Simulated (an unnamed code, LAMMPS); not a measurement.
# Molecular dynamics of amorphous polyethylene (as short chains C12H26) at 300 K (76 atoms)

Aim: follow amorphous polyethylene (as short chains C12H26) at 300 K (76 atoms) for a short time with forces from DFT, then look at structure and electrons in the last frame.

Method: Kohn-Sham DFT, PBE+D4, PAW (set soft_2), plane waves, in the unnamed code.

**1. The structure**

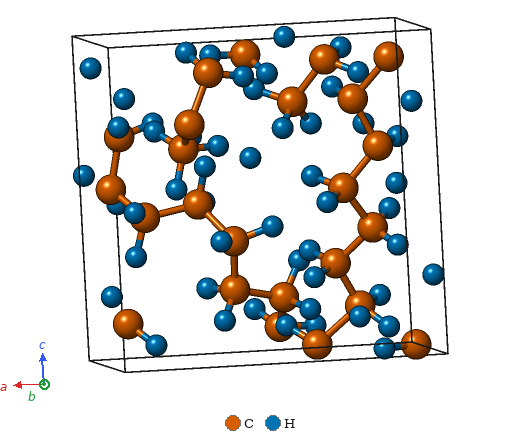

The starting structure, seen from a free direction (carbon orange, hydrogen blue). Bonds to atoms that aren't drawn are left out.

The cell holds 76 atoms: 24 C and 52 H. Its edges and angles: a = 8.883 Å, b = 8.883 Å, c = 8.883 Å, α = 90.0°, β = 90.0°, γ = 90.0°. 2 polyethylene chains of 5 units with methyl end groups placed at random, at 0.807 g/cm³; overlaps pushed apart, then 20 ps at 800 K with MMFF94 bonds, angles, torsions, charges and radii (Halgren, J. Comput. Chem. 17, 490 (1996)) in harmonic and 12-6 forms. Snapshot after 30 ps at 300 K and fixed volume.

Before any run, some limits are plain. The network of contacts between molecules at the start is that of the classical potential that made the cell. The density was typed from a rule of thumb and may lie off the real one at this temperature. The Brillouin zone is sampled at Γ only, in a cell whose shortest periodic width is 9 Å.

**2. Making the structure**

A classical potential makes the cell.

This step: classical MD, MMFF94 bonds, angles, torsions, charges and radii (Halgren, J. Comput. Chem. 17, 490 (1996)) in harmonic and 12-6 forms; charges of ions scaled by 0.8 (LAMMPS 22 Jul 2025 - Update 4).

The input, in.lmp:

```
# amorphous polyethylene
units real
atom_style full
boundary p p p
bond_style harmonic
angle_style harmonic
dihedral_style opls
improper_style harmonic
special_bonds lj 0 0 0.5 coul 0 0 0.75
read_data data.lmp
neigh_modify delay 0 every 1 check yes one 4000
comm_modify cutoff 12.0
timestep 0.5
thermo_style custom step time temp pe press density
thermo_modify norm yes
# push overlapping molecules apart
pair_style soft 2.6
pair_coeff * * 0.0
variable a equal ramp(1,60)
fix ad all adapt 1 pair soft a * * v_a
velocity all create 800 145415 mom yes dist gaussian
fix lim all nve/limit 0.03
fix lan all langevin 800 800 50 145416 zero yes
thermo 1000
run 3000 post no
unfix ad
pair_style lj/cut 8.0
pair_modify mix arithmetic tail yes
pair_coeff 1 1 0.0678 3.3680   # C
pair_coeff 2 2 0.0216 2.5400   # H
thermo 100
minimize 1e-5 1e-3 300 3000
reset_timestep 0
velocity all create 800 145417 mom yes dist gaussian
# [... 13 lines left out ...]
compute msd all msd com yes
thermo 7500
fix md all nvt temp 300 300 100
run 30000 post no
print "== T300: mean square displacement over the hold $(c_msd[4]:%.2f) A^2"
unfix md
uncompute msd
write_dump all custom T300.dump id type xs ys zs modify sort id
```

Command:

```bash
> lmp -in in.lmp -log none -nocite
```

Numbers of over 12 decimals in the logs are rounded to 6 here.

The program printed:

```text
LAMMPS (22 Jul 2025 - Update 4)
Reading data file ...
  orthogonal box = (0 0 0) to (8.88329 8.88329 8.88329)
  76 atoms
  orthogonal box = (0 0 0) to (8.88329 8.88329 8.88329)
  74 bonds
  144 angles
  198 dihedrals
WARNING: Bond/angle/dihedral extent > half of periodic box length
   Step          Time           Temp          PotEng         Press         Density
         0   0              800           -0.029027438   -2365.1297      0.80700119
      1000   500            640.65823      2.2309179      30470.398      0.80700119
      2000   1000           589.82345      2.2316742      55133.193      0.80700119
      3000   1500           562.73748      2.5575587      63462.451      0.80700119
WARNING: Bond/angle/dihedral extent > half of periodic box length
WARNING: Bond/angle/dihedral extent > half of periodic box length
   Step          Time           Temp          PotEng         Press         Density
      3000   1500           562.73748      1.1337384     -2061.4815      0.80700119
      3100   1550           562.73748     -0.66536214     10258.445      0.80700119
      3200   1600           562.73748     -0.67629752     10012.59       0.80700119
[... 15 lines left out ...]
WARNING: Bond/angle/dihedral extent > half of periodic box length
   Step          Time           Temp          PotEng         Press         Density
      2000   1000           625.61997      1.1774172      8247.7016      0.80700119
[... 5 lines left out ...]
WARNING: Bond/angle/dihedral extent > half of periodic box length
WARNING: Bond/angle/dihedral extent > half of periodic box length
   Step          Time           Temp          PotEng         Press         Density
[... 4 lines left out ...]
WARNING: Bond/angle/dihedral extent > half of periodic box length
WARNING: Bond/angle/dihedral extent > half of periodic box length
   Step          Time           Temp          PotEng         Press         Density
[... 2 lines left out ...]
     52500   51500          303.24481      0.078805115    3546.5866      0.80700119
     60000   59000          306.60574      0.22664462     5349.1958      0.80700119
     67500   66500          303.27496      0.020140327   -1338.5306      0.80700119
     72000   71000          314.28738      0.072394795   -1970.0554      0.80700119
WARNING: Bond/angle/dihedral extent > half of periodic box length
== T300: mean square displacement over the hold 12.14 A^2
```

The input also reads data.lmp (atoms, bonds and types; not printed here).

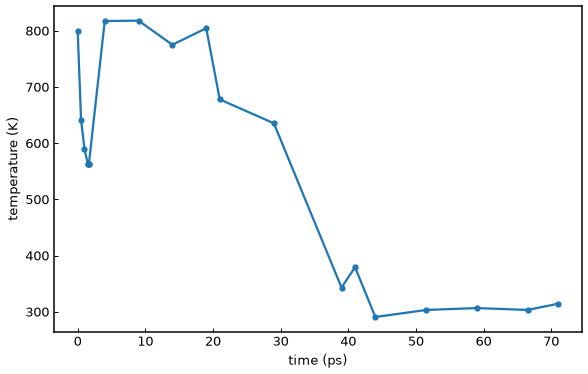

Temperature, plotted against time.

**3. Dynamics at 300 K**

Without a thermostat the total energy must stay constant, which tests forces and time step. The time step is 0.5 fs, short enough for the stretching of bonds to hydrogen.

The input, input.yaml:

```yaml
crystal:
  lattice:
    - [8.88329, 0.0, 0.0]
    - [0.0, 8.88329, 0.0]
    - [0.0, 0.0, 8.88329]
  atoms:
    - { symbol: C, position: [0.69158, 0.8425, 0.63994] }
    - { symbol: C, position: [0.6531, 0.98961, 0.70732] }
    - { symbol: C, position: [0.58855, 0.96743, 0.86448] }
    - { symbol: C, position: [0.56505, 0.11655, 0.9499] }
    - { symbol: C, position: [0.50501, 0.08729, 0.10924] }
    - { symbol: C, position: [0.47267, 0.22784, 0.19309] }
    - { symbol: C, position: [0.61138, 0.3288, 0.22127] }
    - { symbol: C, position: [0.59726, 0.41838, 0.36604] }
    - { symbol: C, position: [0.70736, 0.36626, 0.48766] }
    - { symbol: C, position: [0.86984, 0.40218, 0.4545] }
    - { symbol: C, position: [0.97886, 0.32338, 0.54996] }
    - { symbol: C, position: [0.9416, 0.35407, 0.70924] }
    - { symbol: H, position: [0.59251, 0.76811, 0.64694] }
    - { symbol: H, position: [0.78556, 0.78091, 0.70152] }
    - { symbol: H, position: [0.7187, 0.8518, 0.51686] }
    - { symbol: H, position: [0.75138, 0.06237, 0.71061] }
    - { symbol: H, position: [0.57281, 0.05105, 0.63465] }
    - { symbol: H, position: [0.48869, 0.90284, 0.85034] }
    - { symbol: H, position: [0.66219, 0.89498, 0.93352] }
    - { symbol: H, position: [0.66627, 0.17612, 0.9512] }
    - { symbol: H, position: [0.49342, 0.18426, 0.88527] }
    - { symbol: H, position: [0.40273, 0.01688, 0.11089] }
    - { symbol: H, position: [0.58712, 0.02406, 0.17047] }
    - { symbol: H, position: [0.42429, 0.18491, 0.30579] }
    - { symbol: H, position: [0.38463, 0.30595, 0.1491] }
    - { symbol: H, position: [0.64003, 0.39939, 0.12427] }
    - { symbol: H, position: [0.70428, 0.25767, 0.23267] }
    - { symbol: H, position: [0.62231, 0.54019, 0.36167] }
    - { symbol: H, position: [0.47618, 0.41106, 0.40482] }
    - { symbol: H, position: [0.70098, 0.24283, 0.49851] }
    - { symbol: H, position: [0.67567, 0.4097, 0.60097] }
    - { symbol: H, position: [0.8872, 0.52513, 0.46525] }
    - { symbol: H, position: [0.90498, 0.38839, 0.33566] }
    - { symbol: H, position: [0.97457, 0.20502, 0.50912] }
    - { symbol: H, position: [0.09118, 0.36594, 0.5188] }
    - { symbol: H, position: [0.03791, 0.30852, 0.77051] }
    - { symbol: H, position: [0.92973, 0.46702, 0.73383] }
    - { symbol: H, position: [0.84177, 0.29769, 0.74703] }
    - { symbol: C, position: [0.38987, 0.45664, 0.78248] }
    - { symbol: C, position: [0.27973, 0.49462, 0.90539] }
    - { symbol: C, position: [0.33686, 0.59551, 0.02669] }
    - { symbol: C, position: [0.19594, 0.6172, 0.13752] }
    - { symbol: C, position: [0.25596, 0.69904, 0.26865] }
    - { symbol: C, position: [0.13089, 0.74175, 0.37034] }
    - { symbol: C, position: [0.20454, 0.83748, 0.49281] }
    - { symbol: C, position: [0.08937, 0.8526, 0.61576] }
    - { symbol: C, position: [0.15228, 0.91832, 0.76159] }
    - { symbol: C, position: [0.03002, 0.95911, 0.88267] }
    - { symbol: C, position: [0.09484, 0.01783, 0.03384] }
    - { symbol: C, position: [0.97598, 0.06279, 0.14537] }
    - { symbol: H, position: [0.50767, 0.43877, 0.82865] }
    - { symbol: H, position: [0.41363, 0.54815, 0.69939] }
    - { symbol: H, position: [0.34694, 0.35788, 0.71703] }
    - { symbol: H, position: [0.24033, 0.37893, 0.94474] }
    - { symbol: H, position: [0.17294, 0.53681, 0.85873] }
    - { symbol: H, position: [0.43355, 0.55679, 0.09204] }
    - { symbol: H, position: [0.37799, 0.69392, 0.9735] }
    - { symbol: H, position: [0.10446, 0.66767, 0.06608] }
    - { symbol: H, position: [0.14508, 0.50901, 0.17155] }
    - { symbol: H, position: [0.31297, 0.79827, 0.22525] }
    - { symbol: H, position: [0.34223, 0.62367, 0.31601] }
    - { symbol: H, position: [0.04916, 0.80738, 0.31004] }
    - { symbol: H, position: [0.08708, 0.64355, 0.43092] }
    - { symbol: H, position: [0.30594, 0.77869, 0.53737] }
    - { symbol: H, position: [0.24478, 0.94181, 0.44764] }
    - { symbol: H, position: [0.99437, 0.92504, 0.57218] }
    - { symbol: H, position: [0.04, 0.73931, 0.64663] }
    - { symbol: H, position: [0.22312, 0.83374, 0.80609] }
    - { symbol: H, position: [0.22223, 0.00845, 0.72277] }
    - { symbol: H, position: [0.95282, 0.05258, 0.83761] }
    - { symbol: H, position: [0.96308, 0.86044, 0.90357] }
    - { symbol: H, position: [0.16394, 0.93754, 0.09058] }
    - { symbol: H, position: [0.18247, 0.11403, 0.02298] }
    - { symbol: H, position: [0.88663, 0.11549, 0.07251] }
    - { symbol: H, position: [0.01838, 0.12518, 0.24088] }
    - { symbol: H, position: [0.92292, 0.96921, 0.19309] }
kpoints:
  mp_grid: { grid: [1, 1, 1] }
hamiltonian:
  xc: pbe
  dispersion: d4
scf:
  occupations: { method: gaussian, width: 0.05 }
output:
  forces: true
md:
  timestep: 0.5
  n_steps: 200
  ensemble: nve
  temperature: 300
  initial_velocities: maxwell_boltzmann
  seed: 5784
```

Command:

```bash
> dft run input.yaml --threads 4 --pin off --max-ram 8192MiB --backend cpu --events-out ev --progress --plain --runs-dir out
```

The program printed:

```text
Warning: md: disabling space-group detection — thermal motion breaks the input geometry's symmetry, so no spatial operation reduces the k-mesh or symmetrises the density; time reversal is kept, so that k and −k are solved as one point where they differ and the mesh holds both, and exact exchange and, on two spinor components, a DFT+U term hold to it where the run has them: [...]
Engine: dft, x86_64-unknown-linux-gnu
Pseudopotentials: kind: paw
Pseudopotential: C, paw, valence charge 4, recommended cutoff 420 eV (normal), C.paw
Pseudopotential: H, paw, valence charge 1, recommended cutoff 420 eV (normal), H.paw
[... 5 lines on functional and potentials left out ...]
Crystal: 76 atoms, lattice volume = 701.006 Å³
Basis set: ecut = 420 eV, 13613 PW (Γ), exchange–correlation on 120×120×120 points (8 copies of the dense FFT grid, shifted against one another)
Bands: 150, of which v1, the nominal top of the filled ones, is band 74 counted from 1 (73 counted from 0)
Symmetry: 1 space group operations
k-points: 1
[... 5 lines on functional and potentials left out ...]
Initial density: superposition of atomic densities (neutral atoms: chi_scale 0, normalization atom), corrected by the library's trained network
Initial wavefunctions: pseudopotential atomic-orbital guess
Functional: x = pbe(κ = 0.804, μ = 0.219515), c = pbe(β = 0.066725)
SCF iter   1: F=—  HF=-6861.735066 eV  |F-HF|=—  |Δ(HF+E_count)|=         —  Δρ=3.45e-3  dr2=1.17e-1  ethr=1.77e-3  ⟨swp⟩=6.0  Hψ=711  notcnv=0  defer=26
preconditioner: auto → Resta (q_TF=auto, 2.105 Å⁻¹)  ε∞=2.2  [insulator: Δε(μ)=5.388 eV  Ē_g=15.530 eV  σ=0.050 eV  W_gap=1.00  n_scr=92 (ndim 8)  ℏωp=17.1 eV  f_vac=0.213  D(μ)=0.00/eV (n_scr^D=0)  ε∞_Penn≈2.2]
SCF iter   2: F=—  HF=-6861.740374 eV  |F-HF|=—  |Δ(HF+E_count)|=   5.31e-3  Δρ=1.73e-3  dr2=2.99e-2  ethr=7.89e-5  ⟨swp⟩=3.0  Hψ=253  notcnv=0  defer=69
SCF iter   3: F=—  HF=-6861.752684 eV  |F-HF|=—  |Δ(HF+E_count)|=   1.23e-2  Δρ=4.78e-4  dr2=2.80e-3  ethr=2.02e-5  ⟨swp⟩=2.0  Hψ=139  notcnv=0  defer=69
SCF iter   4: F=—  HF=-6861.753638 eV  |F-HF|=—  |Δ(HF+E_count)|=   9.54e-4  Δρ=1.67e-4  dr2=2.67e-4  ethr=1.89e-6  ⟨swp⟩=2.0  Hψ=160  notcnv=0  defer=69
SCF iter   5: F=—  HF=-6861.753688 eV  |F-HF|=—  |Δ(HF+E_count)|=   4.96e-5  Δρ=6.35e-5  dr2=3.66e-5  ethr=1.81e-7  ⟨swp⟩=2.0  Hψ=156  notcnv=0  defer=69
SCF iter   6: F=—  HF=-6861.753597 eV  |F-HF|=—  |Δ(HF+E_count)|=   9.11e-5  Δρ=1.76e-5  dr2=2.35e-6  ethr=2.47e-8  ⟨swp⟩=2.0  Hψ=221  notcnv=0  defer=69
SCF iter   7: F=—  HF=-6861.753596 eV  |F-HF|=—  |Δ(HF+E_count)|=   1.06e-6  Δρ=4.71e-6  dr2=2.13e-7  ethr=1.59e-9  ⟨swp⟩=2.0  Hψ=152  notcnv=0  defer=69
SCF iter   8: F=-6861.753595 eV  HF=-6861.753595 eV  |F-HF|=2.56e-8  |Δ(HF+E_count)|=   1.06e-7  Δρ=1.84e-6  dr2=3.05e-8  ethr=5.14e-11  ⟨swp⟩=5.0  Hψ=359  notcnv=0
SCF 1 converged in 8 iterations: F = -6861.753595 eV  dr2 = 3.05e-8
[... from here on, the SCF cycles and remarks between the steps are left out, and one step in 2 is shown ...]
md step     0: t =     0.00 fs  T =   300.0 K  F+E_penalty+E_count = -6861.75359539 eV  E_kin = 2.908350 eV  conserved = -6858.84524541 eV  (8 SCF iters)
md step     1: t =     0.50 fs  T =   296.8 K  F+E_penalty+E_count = -6861.72266194 eV  E_kin = 2.877180 eV  conserved = -6858.84548178 eV  (7 SCF iters, 3 dispersion substeps)
md step     3: t =     1.50 fs  T =   284.2 K  F+E_penalty+E_count = -6861.59941558 eV  E_kin = 2.755164 eV  conserved = -6858.84425137 eV  (7 SCF iters, 3 dispersion substeps)
md step     5: t =     2.50 fs  T =   270.5 K  F+E_penalty+E_count = -6861.46394774 eV  E_kin = 2.621977 eV  conserved = -6858.84197041 eV  (4 SCF iters, 3 dispersion substeps)
md step     7: t =     3.50 fs  T =   267.0 K  F+E_penalty+E_count = -6861.42990887 eV  E_kin = 2.588300 eV  conserved = -6858.84160864 eV  (3 SCF iters, 3 dispersion substeps)
md step     9: t =     4.50 fs  T =   275.5 K  F+E_penalty+E_count = -6861.51288032 eV  E_kin = 2.670861 eV  conserved = -6858.84201962 eV  (4 SCF iters, 3 dispersion substeps)
md step    11: t =     5.50 fs  T =   291.4 K  F+E_penalty+E_count = -6861.66810288 eV  E_kin = 2.824855 eV  conserved = -6858.84324749 eV  (4 SCF iters, 3 dispersion substeps)
md step    13: t =     6.50 fs  T =   305.5 K  F+E_penalty+E_count = -6861.80701795 eV  E_kin = 2.961843 eV  conserved = -6858.84517519 eV  (3 SCF iters, 3 dispersion substeps)
md step    15: t =     7.50 fs  T =   307.8 K  F+E_penalty+E_count = -6861.82922168 eV  E_kin = 2.984426 eV  conserved = -6858.84479525 eV  (4 SCF iters, 3 dispersion substeps)
md step    17: t =     8.50 fs  T =   302.8 K  F+E_penalty+E_count = -6861.77757780 eV  E_kin = 2.935755 eV  conserved = -6858.84182294 eV  (3 SCF iters, 3 dispersion substeps)
md step    19: t =     9.50 fs  T =   307.5 K  F+E_penalty+E_count = -6861.82271213 eV  E_kin = 2.980717 eV  conserved = -6858.84199481 eV  (4 SCF iters, 3 dispersion substeps)
md step    21: t =    10.50 fs  T =   322.6 K  F+E_penalty+E_count = -6861.97233521 eV  E_kin = 3.127465 eV  conserved = -6858.84486992 eV  (4 SCF iters, 3 dispersion substeps)
md step    23: t =    11.50 fs  T =   333.2 K  F+E_penalty+E_count = -6862.07619545 eV  E_kin = 3.229844 eV  conserved = -6858.84635113 eV  (4 SCF iters, 3 dispersion substeps)
md step    25: t =    12.50 fs  T =   329.6 K  F+E_penalty+E_count = -6862.04110470 eV  E_kin = 3.195159 eV  conserved = -6858.84594572 eV  (4 SCF iters, 3 dispersion substeps)
md step    27: t =    13.50 fs  T =   315.1 K  F+E_penalty+E_count = -6861.89787362 eV  E_kin = 3.054841 eV  conserved = -6858.84303285 eV  (3 SCF iters, 3 dispersion substeps)
[...]
md step   193: t =    96.50 fs  T =   277.2 K  F+E_penalty+E_count = -6861.53032027 eV  E_kin = 2.686965 eV  conserved = -6858.84335494 eV  (4 SCF iters, 3 dispersion substeps)
md step   195: t =    97.50 fs  T =   285.9 K  F+E_penalty+E_count = -6861.61601877 eV  E_kin = 2.771879 eV  conserved = -6858.84414014 eV  (3 SCF iters, 3 dispersion substeps)
md step   197: t =    98.50 fs  T =   290.7 K  F+E_penalty+E_count = -6861.66077046 eV  E_kin = 2.817868 eV  conserved = -6858.84290224 eV  (4 SCF iters, 3 dispersion substeps)
md step   199: t =    99.50 fs  T =   298.2 K  F+E_penalty+E_count = -6861.73400680 eV  E_kin = 2.891299 eV  conserved = -6858.84270804 eV  (3 SCF iters, 3 dispersion substeps)
md step   200: t =   100.00 fs  T =   304.3 K  F+E_penalty+E_count = -6861.79327688 eV  E_kin = 2.950066 eV  conserved = -6858.84321100 eV  (7 SCF iters, 3 dispersion substeps)
SCF converged after 7 iterations
Free energy (F): -6861.793277 eV
Harris-Foulkes:  -6861.793277 eV  (|F-HF|=9.35e-9)
Internal energy: -6861.793277 eV  (E = F + TS)
E sigma→0 (E₀):  -6861.793277 eV
Fermi energy:    0.736054 eV
--- Per-component energies (eV) ---
  E_band       = -1043.718475
  E_kinetic    = 2910.115107
  E_local      = -8328.565791  (includes V_loc(G=0)·N_el)
  E_nonlocal   = 732.440506
  E_hartree    = 2940.437434
  E_xc         = -1627.771698
  E_vxc        = -2039.297805  (∫ρ·V_xc dr)
  E_paw        = -2413.104710  (= ΣΔE_a)
  E_vpaw       = -199.209164  (= ΣTr[D̂ρ^β])
  E_aug_tail   = -0.071424  (compensation charges beyond the density's cutoff)
  E_ewald      = -1072.082010
  E_disp       = -3.190690  (pairwise vdW)
  E_smearing   = -0.000000  (= −TS)
  E_closure    = -0.000000  (closes the sum)
  Σ components = -6861.793277   (vs F -6861.793277, Δ=0.00e0)
--- Forces (eV/Å), atoms counted from 1 ---
  atom   1  C      1.43308509    -1.64898078     0.07645045
  atom   2  C     -0.22385566     1.33811375    -0.14160170
  atom   3  C      0.42409127    -1.08363527     0.78552396
  atom   4  C      0.39928097    -0.15530847    -0.89287041
  atom   5  C     -1.17896857    -0.62038868    -0.03153949
  atom   6  C      1.16483136     0.99372846     0.69461770
  atom   7  C     -1.87784790     0.05172428     0.68533664
  atom   8  C     -1.75748124    -1.46490727     0.49595015
  atom   9  C     -1.07747724    -0.36398210     0.43916788
  atom  10  C     -1.19189394    -3.42543608     1.04477315
  atom  11  C     -1.09410061     1.82391453    -0.20981337
  atom  12  C     -0.37788899    -1.53946613    -1.53142483
  atom  13  H      0.04864967    -0.00098662     0.27752488
  atom  14  H     -0.95194737     0.25913201    -1.34705521
[...]
atom  75  H     -0.50432257    -0.09392565    -0.60050975
  atom  76  H     -0.63100912    -1.46994306     0.90042764
  max |Σ_I F_I| component: 1.28e-4 eV/Å
--- MD trajectory: 200 steps, t = 0.0 → 100.0 fs ---
  final state: T = 304.3 K   F+E_penalty+E_count = -6861.79327688 eV   E_kin = 2.950066 eV
  conserved energy: peak-to-peak 7.189e-3 eV (9.460e-5 eV/atom) over 100.0 fs
```

It took 4.6 min on 4 threads of AMD EPYC 9R45, shared host; peak memory 0.73 GiB.

The program notes that it switched symmetry off.

(Part 1 of 3 ends here.)

[Logs are printed without paths, hosts, clocks, repeated set-up lines and the standing remarks that a program may print on its own settings, such as how far it seeks lower states.]

[Hosts, paths, dates, database ids (printed as entryN), source tags and the programs' standing remarks are cut or masked in the printed files.]

[The MMFF94 radii named for the starting cell were scaled by 0.96; in molecules described by MMFF94, hydrogen bound to N, O or S took a small fixed 12-6 site in their place.]
